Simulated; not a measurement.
# How the atoms sit in Ca₄As₂O

Ca₄As₂O (space group I4/mmm, No. 139), with a = 4.500 Å and c = 15.267 Å. Cell and atoms were relaxed with PBEsol.

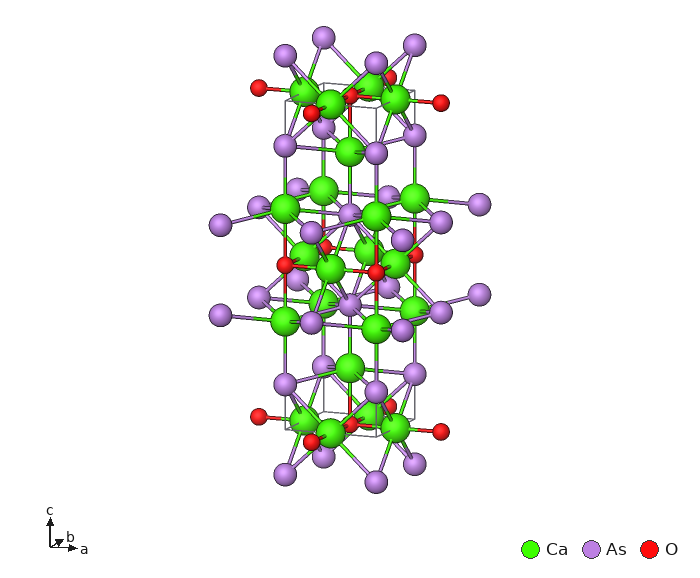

Atoms beyond the cell are drawn where they complete the neighbours of those inside.

Of the 8 Ca atoms in the cell, 4 have five As and one O neighbours, one at 2.61 Å and five at 2.93–3.22 Å. The other 4 have four As and two O neighbours, two at 2.25 Å and four at 3.07 Å, at the corners of a distorted octahedron. Each As is bound to nine Ca. Each O is bound to six Ca. The bonds link all atoms into one three-dimensional net.

The conventional cell holds 2 formula units in 309.2 Å³, which makes a density of 3.50 g/cm³. Whether Ca₄As₂O takes this structure at room conditions isn't tested here.

The run (cell relaxation, PBEsol, Ca4As2O, 7 atoms, k-mesh 8×8×8, cutoff 420 eV) took 3.5 min on 1 thread of Arm Neoverse N1, shared host.
